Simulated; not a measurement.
# Bands of PbIBr along high-symmetry lines

A single layer of PbIBr with a hexagonal cell, 3.5 Å from its lowest to its highest nuclei; a = 4.578 Å in the plane. The bands below were taken from a PBE calculation by the program (a plane-wave cutoff of 420 eV and 7 × 7 × 1 k-points). Zero is the top of the valence band.

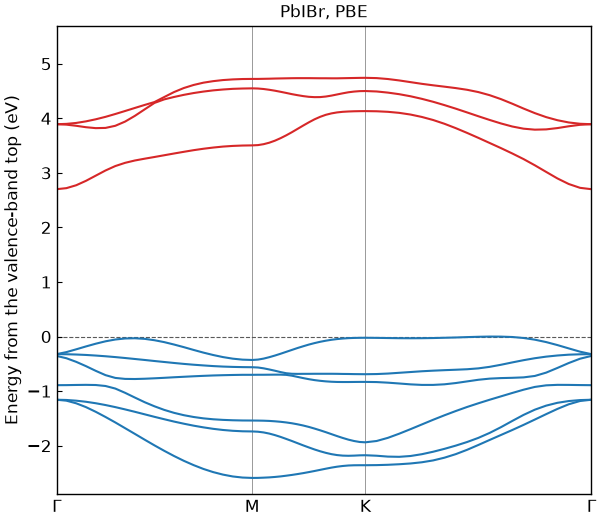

## Exercises

1. Where on the path does the valence band peak?
2. Where does the lowest empty state lie?
3. Is the gap on this path direct, and how large is it?

## Answers

1. Between Γ and K (about 45 % of the way from Γ).
2. At Γ.
3. Indirect, 2.70 eV; the smallest vertical gap is 3.00 eV.

PBE as a rule gives too small a gap, so the measured one is probably larger. Spin–orbit coupling is left out.

Cost of the run (SCF and bands, PBE, PbIBr, 3 atoms, k-mesh 7×7×1, cutoff 420 eV): 9.7 s of wall time on 4 threads of Intel Xeon Platinum 8559C (Emerald Rapids), shared host.
